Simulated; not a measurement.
**V_Na-V_Cl (−1) in a 54-atom cell of NaCl (Fm-3m)**

Wanted: the geometry of V_Na-V_Cl at charge −1 in NaCl (Fm-3m), and the states that it brings. We take a cell of 54 host atoms with 1 Na and 1 Cl taken out.

Main program and level: unnamed code; plane-wave PAW DFT, PBEsol; relaxation and single points of a defect supercell at fixed charge in a uniform background.

## 1. Set-up

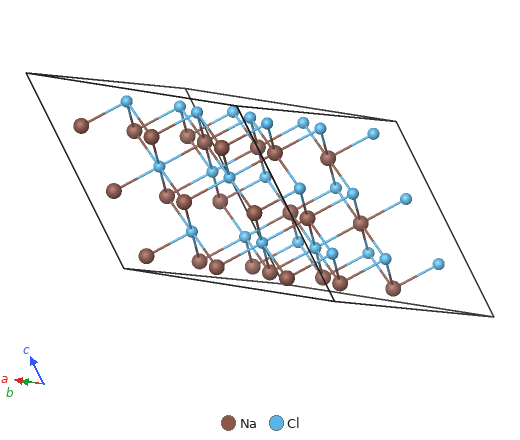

Start, viewed from a free direction; sodium brown, chlorine blue.

The cell holds 52 atoms: 26 Na and 26 Cl. Cell: a = 11.883 Å, b = 11.883 Å, c = 11.883 Å, α = 60.0°, β = 60.0°, γ = 60.0°. It derives from NaCl (space group Fm-3m). Nearest the centre at fractional (0.583, 0.583, 0.417): Na32 at 3.13 Å, Na44 at 3.13 Å, Na34 at 3.13 Å, Cl31 at 3.13 Å, Na46 at 3.13 Å, Cl43 at 3.13 Å, Cl33 at 3.13 Å, Cl45 at 3.13 Å. The cell carries charge −1.

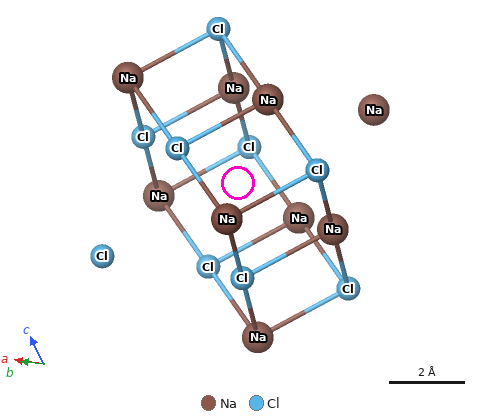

The atoms within 5 Å of the centre. A ring marks the centre wherever it is empty. Bonds to atoms that aren't drawn are left out.

Structure file:

```xyz
52
Lattice="0.0000 8.4029 8.4029 8.4029 0.0000 8.4029 8.4029 8.4029 0.0000" Properties=species:S:1:pos:R:3 pbc="T T T"
Na    0.0000    0.0000    0.0000
Cl    2.8010    2.8010    2.8010
Na    2.8010    2.8010    0.0000
Cl    5.6019    5.6019    2.8010
Na    5.6019    5.6019    0.0000
Cl    8.4029    8.4029    2.8010
Na    2.8010    0.0000    2.8010
Cl    5.6019    2.8010    5.6019
Na    5.6019    2.8010    2.8010
Cl    8.4029    5.6019    5.6019
Na    8.4029    5.6019    2.8010
Cl   11.2038    8.4029    5.6019
Na    5.6019    0.0000    5.6019
Cl    8.4029    2.8010    8.4029
Na    8.4029    2.8010    5.6019
Cl   11.2038    5.6019    8.4029
Na   11.2038    5.6019    5.6019
Cl   14.0048    8.4029    8.4029
Na    0.0000    2.8010    2.8010
Cl    2.8010    5.6019    5.6019
Na    2.8010    5.6019    2.8010
Cl    5.6019    8.4029    5.6019
Na    5.6019    8.4029    2.8010
Cl    8.4029   11.2038    5.6019
Na    2.8010    2.8010    5.6019
Cl    5.6019    5.6019    8.4029
Na    5.6019    5.6019    5.6019
Na    8.4029    8.4029    5.6019
Cl   11.2038   11.2038    8.4029
Na    5.6019    2.8010    8.4029
Cl    8.4029    5.6019   11.2038
Na    8.4029    5.6019    8.4029
Cl   11.2038    8.4029   11.2038
Na   11.2038    8.4029    8.4029
Cl   14.0048   11.2038   11.2038
Na    0.0000    5.6019    5.6019
Cl    2.8010    8.4029    8.4029
Na    2.8010    8.4029    5.6019
Cl    5.6019   11.2038    8.4029
Na    5.6019   11.2038    5.6019
Cl    8.4029   14.0048    8.4029
Na    2.8010    5.6019    8.4029
Cl    5.6019    8.4029   11.2038
Na    5.6019    8.4029    8.4029
Cl    8.4029   11.2038   11.2038
Na    8.4029   11.2038    8.4029
Cl   11.2038   14.0048   11.2038
Na    5.6019    5.6019   11.2038
Cl    8.4029    8.4029   14.0048
Cl   11.2038   11.2038   14.0048
Na   11.2038   11.2038   11.2038
Cl   14.0048   14.0048   14.0048
```

Screening for the image-charge correction: ε∞ = 2.56, ε0 = 6.02, from a response run on this crystal (DFPT, PBEsol) at that run's own cell.

The cell's shortest repeat is 11.9 Å.

The run is spin-polarised, with the moment locked to 1 μB.

## 2. Relaxing the atoms, PBEsol

Random displacements of about 0.05 Å break the site symmetry at the start, so that the relaxation can reach a distorted minimum if there is one. Forces are taken at one point at (¼, ¼, ¼). The cell holds 1 electron more than the neutral one, with a uniform background that keeps it neutral on the whole. The electron count is odd, so at least one spin is unpaired; this run locks the moment at 1 μB.

File qm1_M1.relax/input.yaml:

```yaml
crystal:
  lattice:
    - [0.0, 2.80096063, 2.80096063]
    - [2.80096063, 0.0, 2.80096063]
    - [2.80096063, 2.80096063, 0.0]
  atoms:
    - { symbol: Na, position: [0.0, 0.0, 0.0] }
    - { symbol: Cl, position: [0.5, 0.5, 0.5] }
  supercell: [3, 3, 3]
  defects: [{ vacancy: 50 }, { vacancy: 27 }]
total_charge: -1
basis:
  ecutwfc: 420
  xc_grid: 2
hamiltonian:
  xc: pbesol
  pseudopotentials: { kind: paw, paw: { folder: soft_1 }, xc_functional: pbe }
kpoints:
  mp_grid: { grid: [1, 1, 1], shift: [0.25, 0.25, 0.25] }
magnetization:
  spin_polarized: true
  initial_magnetization: 1
  spin_locking: { lock_magnetization: hard }
scf:
  occupations: { method: fixed }
  max_iter: 100
output:
  forces: true
  charged_corrections:
    epsilon: 2.56
    static_epsilon: 6.02
    defect_position: [0.583333, 0.583333, 0.416667]
relax:
  f_tol: 0.02
  max_steps: 80
  random_displacement: { amplitude: 0.05, seed: 603 }
checkpoint:
  write: "../qm1_M1.relax.run"
  compress: false
  write_wavefunctions: true
  write_every: 100000
```

The run is started by

```bash
dft run input.yaml --threads 4 --pin off --max-ram 7536MiB --backend cpu --events-out ev --progress --plain --runs-dir out
```

Numbers of over 12 decimals in the logs are rounded to 6 here.

The program printed:

```text
[... repeated set-up lines and file paths are left out, and long positions are rounded to six places ...]
Engine: dft, aarch64-unknown-linux-gnu
Pseudopotentials: kind: paw
Pseudopotential: Na, paw, valence charge 9, recommended cutoff 420 eV (normal), soft_1/Na.paw
Pseudopotential: Cl, paw, valence charge 7, recommended cutoff 420 eV (normal), soft_1/Cl.paw
Functional definition: PBEsol
  exchange = pbesol_x
  correlation = pbesol_c
Crystal: 52 atoms, lattice volume = 1186.628 Å³
Basis set: ecut = 420 eV, 23289 PW (Γ), exchange–correlation on 160×160×160 points (8 copies of the dense FFT grid, shifted against one another)
Bands: 261, of which v1, the nominal top of the filled ones, is band 209 counted from 1 (208 counted from 0)
Symmetry: 1 space group operations
k-points: 1
Non-local potential: Na, projectors of the file, l = 0: 3, l = 1: 2, l = 2: 1
Non-local potential: Cl, projectors of the file, l = 0: 2, l = 1: 2, l = 2: 1
PAW form: soft (Blöchl's): semilocal exchange-correlation on the pseudo side does not see the compensation charge
PAW frozen core: Na, regenerated for the run's functional, and the local potential with it (the file was generated under x = pbe(κ = 0.804, μ = 0.219515), c = pbe(β = 0.066725))
PAW frozen core: Cl, regenerated for the run's functional, and the local potential with it (the file was generated under x = pbe(κ = 0.804, μ = 0.219515), c = pbe(β = 0.066725))
PAW one-centre angular grid: Na, 110 points (default); XC on 64 Gauss nodes
PAW one-centre angular grid: Cl, 110 points (default); XC on 64 Gauss nodes
Initial density: superposition of atomic densities (chi_scale 0.1, normalization cell, long waves kept (reshape's long-wave potential 0.24 eV rms))
Starting moments: Σ|m| = 1 μB on 52 of 52 sites
Initial wavefunctions: pseudopotential atomic-orbital guess
Functional: x = pbesol(κ = 0.804, μ = 0.123457), c = pbesol(β = 0.046)
SCF iter   1: F=—  HF=-66064.455945 eV  |F-HF|=—  |Δ(HF+E_count)|=         —  Δρ=3.55e-2 (↑3.35e-2 ↓3.55e-2)  dr2=5.07e1  dr2_m=4.05e-2  M=1.000 μB ∫|m|=1.007 μB  β_m=0.30  ethr=3.10e-3  ⟨swp⟩=5.0  Hψ=1448  notcnv=0  defer=98
preconditioner: auto → Resta (q_TF=auto, 2.292 Å⁻¹)  ε∞=3.5  [insulator: Δε(μ)=1.419 eV  Ē_g=8.483 eV  n_scr=258 (ndim 8)  ℏωp=13.5 eV  f_vac=0.016  ε∞_Penn≈3.5]
spin=Collinear: Resta preconditioning applied to the charge; magnetization (m = ρ↑ − ρ↓) channel mixes plain (no charge-response kernel on spin).
SCF iter   2: F=—  HF=-66049.567746 eV  |F-HF|=—  |Δ(HF+E_count)|=    1.49e1  Δρ=2.09e-2 (↑1.94e-2 ↓2.09e-2)  dr2=2.01e1  dr2_m=2.18e-2  M=1.000 μB ∫|m|=1.007 μB  β_m=0.52  ethr=3.10e-3  ⟨swp⟩=2.5  Hψ=932  notcnv=0  defer=99
SCF iter   3: F=—  HF=-66040.717828 eV  |F-HF|=—  |Δ(HF+E_count)|=    8.85e0  Δρ=4.18e-3 (↑4.13e-3 ↓4.18e-3)  dr2=1.09e0  dr2_m=9.64e-4  M=1.000 μB ∫|m|=1.016 μB  β_m=0.76  ethr=3.10e-3  ⟨swp⟩=4.0  Hψ=852  notcnv=0  defer=101
SCF iter   4: F=—  HF=-66040.343115 eV  |F-HF|=—  |Δ(HF+E_count)|=   3.75e-1  Δρ=1.02e-3 (↑1.02e-3 ↓1.02e-3)  dr2=7.04e-2  dr2_m=4.03e-5  M=1.000 μB ∫|m|=1.024 μB  β_m=0.78  ethr=2.60e-4  ⟨swp⟩=3.0  Hψ=836  notcnv=0  defer=101
SCF iter   5: F=—  HF=-66040.339330 eV  |F-HF|=—  |Δ(HF+E_count)|=   3.79e-3  Δρ=3.56e-4 (↑3.43e-4 ↓3.56e-4)  dr2=5.77e-3  dr2_m=8.53e-6  M=1.000 μB ∫|m|=1.024 μB  β_m=0.84  ethr=1.69e-5  ⟨swp⟩=3.0  Hψ=765  notcnv=0  defer=101
SCF iter   6: F=—  HF=-66040.346098 eV  |F-HF|=—  |Δ(HF+E_count)|=   6.77e-3  Δρ=8.87e-5 (↑8.29e-5 ↓8.87e-5)  dr2=3.80e-4  dr2_m=7.02e-7  M=1.000 μB ∫|m|=1.023 μB  β_m=0.92  ethr=1.38e-6  ⟨swp⟩=3.0  Hψ=639  notcnv=0  defer=101
SCF iter   7: F=—  HF=-66040.346515 eV  |F-HF|=—  |Δ(HF+E_count)|=   4.18e-4  Δρ=1.48e-5 (↑1.48e-5 ↓1.47e-5)  dr2=1.41e-5  dr2_m=4.18e-8  M=1.000 μB ∫|m|=1.023 μB  β_m=0.96  ethr=9.10e-8  ⟨swp⟩=3.0  Hψ=722  notcnv=0  defer=101
SCF iter   8: F=-66040.346534 eV  HF=-66040.346533 eV  |F-HF|=1.38e-6  |Δ(HF+E_count)|=   1.75e-5  Δρ=6.20e-6 (↑6.20e-6 ↓5.98e-6)  dr2=2.22e-6  dr2_m=1.71e-9  M=1.000 μB ∫|m|=1.023 μB  ethr=2.40e-9  ⟨swp⟩=4.5  Hψ=1482  notcnv=0
SCF 1 converged in 8 iterations: F = -66040.346534 eV  dr2 = 2.22e-6
  greatest PAW one-centre occupation: 0.999 electrons in one spin orbital (limit 2), on the Na atom at site 27 (counted from 0), in its partial waves of l = 0
relax step   1: F+E_penalty+E_count = -66040.34653409 eV  Δ(F+E_penalty+E_count) = +0.000e0 eV  max|allowed force component| = 3.931e-1 eV/Å  Δτ_max = 0.0000 Å  (8 SCF iters, dr2 threshold 1.00e-5 eV, accepted)
[... the SCF cycles and remarks between the steps are left out from here to the last step ...]
relax step   2: F+E_penalty+E_count = -66040.67635305 eV  Δ(F+E_penalty+E_count) = -3.298e-1 eV  max|allowed force component| = 1.383e-1 eV/Å  Δτ_max = 0.1882 Å  (7 SCF iters, dr2 threshold 9.66e-6 eV, accepted)
relax step   3: F+E_penalty+E_count = -66040.71114962 eV  Δ(F+E_penalty+E_count) = -3.480e-2 eV  max|allowed force component| = 1.138e-2 eV/Å  Δτ_max = 0.0744 Å  (6 SCF iters, dr2 threshold 1.20e-6 eV, accepted)
iter 1 solved again at ethr=1.22e-10 eV; its pass at ethr=3.10e-3 eV (dr2=5.08e-7 eV) is discarded
SCF iter   1: F=—  HF=-66040.711150 eV  |F-HF|=—  |Δ(HF+E_count)|=         —  Δρ=2.86e-6 (↑2.86e-6 ↓2.85e-6)  dr2=5.06e-7  dr2_m=9.89e-11  M=1.000 μB ∫|m|=1.020 μB  β_m=0.30  ethr=1.22e-10  ⟨swp⟩=1.0  Hψ=1329  notcnv=0  defer=96
SCF iter   2: F=—  HF=-66040.711150 eV  |F-HF|=—  |Δ(HF+E_count)|=   8.02e-9  Δρ=1.91e-6 (↑1.91e-6 ↓1.90e-6)  dr2=2.60e-7  dr2_m=6.18e-11  M=1.000 μB ∫|m|=1.020 μB  β_m=0.62  ethr=1.21e-10  ⟨swp⟩=2.0  Hψ=584  notcnv=0  defer=96
SCF iter   3: F=-66040.711150 eV  HF=-66040.711150 eV  |F-HF|=1.23e-8  |Δ(HF+E_count)|=   7.01e-8  Δρ=4.64e-7 (↑4.64e-7 ↓4.59e-7)  dr2=2.22e-8  dr2_m=6.04e-12  M=1.000 μB ∫|m|=1.020 μB  ethr=2.40e-11  ⟨swp⟩=2.0  Hψ=1752  notcnv=0
SCF 4 converged in 3 iterations: F = -66040.711150 eV  dr2 = 2.22e-8
relax step   4: F+E_penalty+E_count = -66040.71114974 eV  Δ(F+E_penalty+E_count) = -1.251e-7 eV  max|allowed force component| = 1.131e-2 eV/Å  Δτ_max = 0.0000 Å  (3 SCF iters, accepted)
NSCF: frozen V_eff on 1 k-points
the band table was solved once a step of the walk had ended and its energy, with any forces and stress, was formed, with the checks that follow a solve (2660 applications of the Hamiltonian). They found nothing against the state; [...]
SCF converged after 3 iterations
Magnetization: 1.0000 μB (209.0000 up, 208.0000 down)
Absolute magnetization: 1.0212 μB (∫|ρ↑−ρ↓|, with the PAW one-centre terms)
Spin contamination: 0.0007 ħ² per cell (⟨S²⟩ above its minimum at these occupations)
Per-site moments (μB) at R_I (Å): [(0.000516519, 1.110931), (0.000380881, 1.152793), (0.00192514, 1.152990), [... 49 left out ...]
Free energy (F): -66040.711150 eV
Harris-Foulkes:  -66040.711150 eV  (|F-HF|=1.23e-8)
Internal energy: -66040.711150 eV  (E = F + TS)
E sigma→0 (E₀):  -66040.711150 eV
Fermi energy:    5.041461 (↑ 5.041461, ↓ 0.950533) eV
--- Per-component energies (eV) ---
  E_band       = -6172.528462
  E_kinetic    = 6943.494680
  E_local      = -44786.555154  (includes V_loc(G=0)·N_el)
  E_nonlocal   = 8072.125029
  E_hartree    = 15247.153043
  E_xc         = -3737.051421
  E_vxc        = -4273.229968  (∫ρ·V_xc dr)
  E_paw        = -24055.002914  (= ΣΔE_a)
  E_vpaw       = -2622.671944  (= ΣTr[D̂ρ^β])
  E_aug_tail   = 0.003382  (compensation charges beyond the density's cutoff)
  E_ewald      = -23728.339072
  E_core_change = 3.461276  (= ΣΔE_core)
  E_smearing   = -0.000000  (= −TS)
  E_closure    = 0.000000  (closes the sum)
  E_deformation_potential = -9.832598  (in the stress; not in F)
  Σ components = -66040.711150   (vs F -66040.711150, Δ=0.00e0)
--- Forces (eV/Å), atoms counted from 1 ---
  atom   1  Na    -0.00261182    -0.00092852    -0.00651717
  atom   2  Cl     0.00029916     0.00184971    -0.00106166
  [... 23 atoms left out ...]
  atom  26  Cl    -0.00033400    -0.00177971    -0.00144113
  [... 4 atoms left out ...]
  atom  31  Cl    -0.00062696    -0.00319259    -0.00153384
  atom  32  Na    -0.00228930    -0.00036539     0.00016018
  atom  33  Cl     0.00462583     0.00115219    -0.00337701
  atom  34  Na    -0.00358719    -0.00165369     0.00293668
  [... 8 atoms left out ...]
  atom  43  Cl    -0.00268798    -0.00067365    -0.00247429
  atom  44  Na     0.00000245     0.00296689     0.00563780
  atom  45  Cl     0.00015996     0.00169214    -0.00689424
  atom  46  Na    -0.00084735    -0.00041072     0.00431922
  [... 1 atom left out ...]
  atom  48  Na     0.00584802     0.00455965    -0.00054117
  [... 4 atoms left out ...]
  max |Σ_I F_I| component: 6.98e-5 eV/Å
--- Charged-cell corrections in eV (Makov–Payne, q = -1.000 e, ε = 6.020) ---
  F (periodic)     = -66040.711150  (uncorrected; the corrections below are reported, never added to it)
  E_corr1          = +0.326282  (monopole, q²α_M/2εL)
  F Makov-Payne    = -66040.384868  (F + E_corr1; no measured alignment; for a localised charge, not one spread in a band: unchecked)
  no potential alignment in this run, which stands beside a crystal: run the host's input off dft write-host-input, and read the two finished runs by dft place-levels (neither reads a slab, a wire or a sheet, whose cell leaves a vacuum)
--- Band table (eV) ---
  k-point 0 ↑: bands = ["-47.8313", "-47.8303", "-47.8284", "-47.8248", [... 253 left out ...] "10.6024", "10.6246", "10.7206", "10.7393"]
  k-point 0 ↓: bands = ["-47.8223", "-47.8221", "-47.8211", "-47.8193", [... 253 left out ...] "10.6194", "10.6419", "10.7396", "10.7554"]
--- Relaxed structure (4 steps of the walk, 4 accepted, 0 SCFs on fresh bases) ---
  F+E_penalty+E_count = -66040.71114974 eV   max|allowed force component| = 1.131e-2 eV/Å
  atoms:
    - { symbol: Na, position: [0.000296, -0.000438, 0.000534] }
    - { symbol: Cl, position: [0.166421, 0.165667, 0.168666] }
    [... 23 atoms left out ...]
    - { symbol: Cl, position: [0.499426, 0.498407, 0.167326] }
    [... 4 atoms left out ...]
    - { symbol: Cl, position: [0.493147, 0.837900, 0.161959] }
    - { symbol: Na, position: [0.338151, 0.666772, 0.333279] }
    - { symbol: Cl, position: [0.493080, 0.837966, 0.507779] }
    - { symbol: Na, position: [0.337691, 0.666959, 0.663074] }
    [... 8 atoms left out ...]
    - { symbol: Cl, position: [0.838678, 0.492105, 0.162147] }
    - { symbol: Na, position: [0.667345, 0.336967, 0.333307] }
    - { symbol: Cl, position: [0.839265, 0.492132, 0.507766] }
    - { symbol: Na, position: [0.667627, 0.337092, 0.662681] }
    [... 1 atom left out ...]
    - { symbol: Na, position: [0.666720, 0.665640, 0.006966] }
    [... 4 atoms left out ...]
```

It took 99 s on 4 threads of Arm Neoverse V2, shared host; peak memory 3.2 GiB; 6.4 min of CPU time.

The steps of the relaxation:

| step | energy less that of the first step (eV) | largest force component (eV/Å) |
| --- | --- | --- |
| 1 | 0.0000 | 0.3931 |
| 2 | -0.3298 | 0.1383 |
| 3 | -0.3646 | 0.0114 |
| 4 | -0.3646 | 0.0113 |

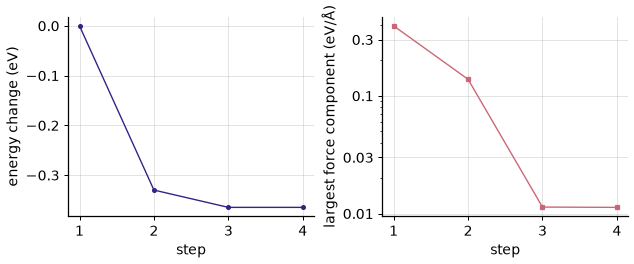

Energy and largest force along the relaxation.

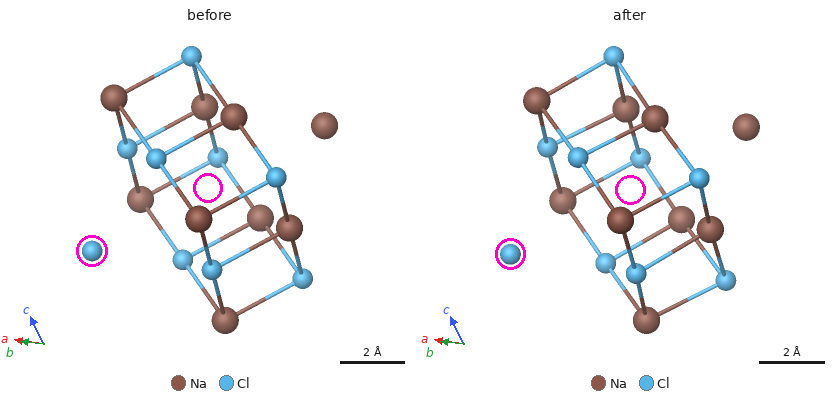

Before and after: the atoms that start within 5 Å of the centre. Cl49, which moves most, is ringed if it is among them. A ring with no atom in it marks the empty centre. Bonds to atoms that aren't drawn are left out.

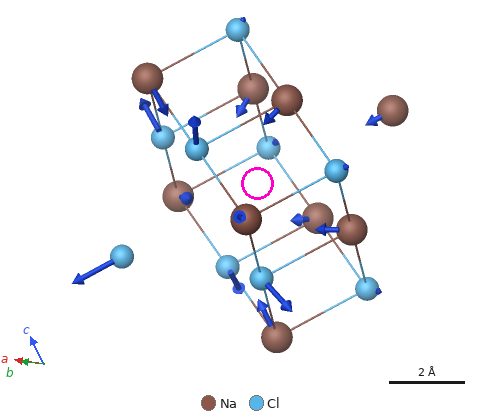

Displacements in the relaxation from the typed sites near the centre, exaggerated, the mean shift taken out; the longest in the cell stands for 0.11 Å. A ring marks the centre wherever it is empty. Bonds to atoms that aren't drawn are left out.

The atoms that moved most (Å, from the sites as typed, ahead of the random displacement, the mean shift of all atoms taken out):

| atom | dx | dy | dz | length |
| --- | --- | --- | --- | --- |
| Cl49 | -0.001 | 0.000 | 0.114 | 0.114 |
| Cl45 | 0.000 | 0.108 | -0.009 | 0.108 |
| Cl33 | 0.105 | 0.000 | -0.012 | 0.106 |
| Cl31 | 0.000 | -0.104 | -0.012 | 0.105 |
| Cl43 | -0.103 | 0.000 | -0.014 | 0.104 |
| Na38 | -0.060 | 0.000 | -0.061 | 0.086 |
| Na13 | 0.059 | 0.000 | -0.062 | 0.085 |
| Na36 | -0.001 | 0.057 | -0.058 | 0.082 |

The largest force component ends at 0.0113 eV/Å, within the tolerance of 0.02 eV/Å. The energy fell by 0.36 eV, counted from the randomly displaced start.

Neighbours of the ideal centre at the end:

| atom | distance (Å) |
| --- | --- |
| Na32 | 3.077 |
| Na44 | 3.088 |
| Na34 | 3.089 |
| Na46 | 3.091 |
| Cl31 | 3.210 |
| Cl43 | 3.216 |
| Cl33 | 3.217 |
| Cl45 | 3.228 |

(Continued in part 2 of 2.)

[Logs are printed without paths, hosts, clocks, repeated set-up lines and the standing remarks that a program may print on its own settings, such as how far it seeks lower states.]

[Hosts, paths, dates, database ids (printed as entryN), source tags and the programs' standing remarks are cut or masked in the printed files.]

[A defect's name tells the site on which it was built; relaxed atoms can leave that site.]

[For some hosts the program warned that the k-mesh of the response run may be too coarse for force constants and the static dielectric constant; such warnings are not shown here.]
